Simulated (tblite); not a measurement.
System: Nb, space group Im-3m (No. 229).

Input of the run:
```
import json
import numpy as np
from ase import Atoms
from ase.units import Bohr, Hartree, GPa, kB
from tblite.interface import Calculator

atoms = Atoms(['Nb'],
    cell=[[-1.6639500000, 1.6639500000, 1.6639500000],
     [1.6639500000, -1.6639500000, 1.6639500000],
     [1.6639500000, 1.6639500000, -1.6639500000]],
    scaled_positions=[[0.0000000000, 0.0000000000, 0.0000000000]],
    pbc=True)
n = len(atoms)
atoms = atoms.repeat((4, 4, 4))
calc = Calculator("GFN1-xTB", atoms.numbers, atoms.positions / Bohr, charge=0, uhf=0,
                  lattice=atoms.cell[:] / Bohr, periodic=atoms.pbc)
calc.set("accuracy", 1.0)
calc.set("temperature", 580.2 * kB / Hartree)
calc.set("max-iter", 150)
res = calc.singlepoint()
energy = res.get("energy") * Hartree
forces = -res.get("gradient") * Hartree / Bohr
stress = res.get("virial") * Hartree / atoms.get_volume() / GPa
levels, occ = np.atleast_2d(res.get("orbital-energies")) * Hartree, np.atleast_2d(res.get("orbital-occupations"))
print(f"energy per atom {energy / len(atoms):.6f} eV, pressure {-np.trace(stress) / 3:.3f} GPa")
for s, f, c in zip(atoms.symbols[:n], forces, res.get("charges")):
    print(f"{s:2s} force {f[0]:10.5f} {f[1]:10.5f} {f[2]:10.5f} eV/A  charge {c:8.4f}")
json.dump(dict(energy=energy, forces=forces.tolist(), stress=stress.tolist(), charges=res.get("charges").tolist(),
               levels=levels.tolist(), occupations=occ.tolist()), open("results.json", "w"))
```

Launched with:
```bash
python run.py
```

How it was computed, with tblite 0.8.0: tight-binding or semiempirical theory, no spin polarisation; energies at scaled volumes of the given cell, shape and fractions fixed, counted from the fit's minimum, third-order Birch-Murnaghan fit. Level: GFN1-xTB.

| setting | value |
| --- | --- |
| k mesh | 1×1×1 |
| occupations | Fermi–Dirac |
| smearing width | 0.05 eV |
| potentials | the method's own minimal valence basis |
| program settings | supercell 4,4,4 |

Describe the result: the energy against volume. The volume takes the values 17.32, 17.69, 18.06, 18.43, 18.80, 19.17, 19.53 Å³/atom.

A third-order Birch–Murnaghan fit gives V0 = 18.47 Å³/atom, B0 = 116 GPa. The energy is 30.63 meV/atom at volume 17.32 Å³/atom and 19.23 meV/atom at 19.53 Å³/atom; the lowest computed point is at volume 18.43 Å³/atom (0.02 meV/atom).

```tsv
volume (Å³/atom)	energy (meV/atom)
17.32	30.63
17.69	13.33
18.06	3.51
18.43	0.02
18.80	2.03
19.17	8.64
19.53	19.23
```

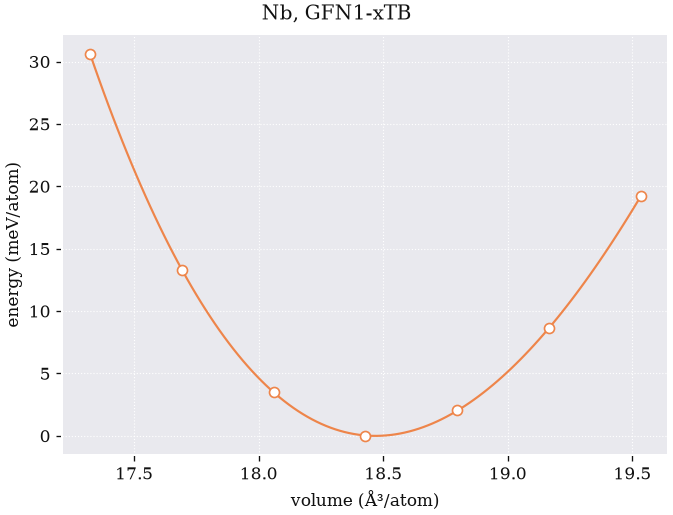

Caveats: gamma point supercell.

Time and hardware: 8 timed runs behind this needed 4 to 29 s of wall time each (median 4.2 s), on one thread of Arm Neoverse V2. The hosts were shared with other jobs.
